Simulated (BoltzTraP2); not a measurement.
# AgBr: Seebeck coefficient across the gap

AgBr, cubic, space group F4̄3m (No. 216), a = 6.029 Å. Bands from the unnamed code with LDA, interpolated and summed by BoltzTraP2 with a constant relaxation time.

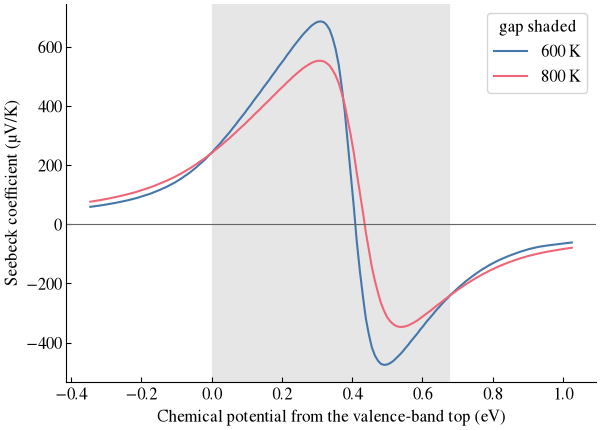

At 600 K S reaches 686 µV/K on the hole side of the gap and −475 µV/K on the electron side. It passes through zero at 0.41 eV, where the parts of holes and electrons cancel. The rule of Goldsmid and Sharp, E_g ≈ 2e|S|T at the largest |S|, gives 0.82 eV; the gap of these bands is 0.68 eV. The rule is rough where one side conducts better than the other, as here. LDA tends to make gaps too small, and the peaks with them. Spin–orbit coupling is left out; it would split the bands at the edges, which can change the curves for holes most. AgBr normally takes another structure (Fm3̄m).

Values given without a source come from calculations.

Wall times in the study that this comes from, which may hold more runs than are used here (LDA, AgBr, 2 atoms), all on 2 threads of Arm Neoverse V2, shared host:

| program | run | k-mesh | cutoff | dense mesh | wall time |
| --- | --- | --- | --- | --- | --- |
| unnamed code | cell relaxation | 8×8×8 | 420 eV | – | 2.9 s |
| unnamed code | SCF, dense-mesh levels and bands, from a saved state | 8×8×8 | 420 eV | 20×20×20 | 12 s |
| BoltzTraP2 | BoltzTraP2 interpolation and integration | – | – | 20×20×20 | 4.5 s |
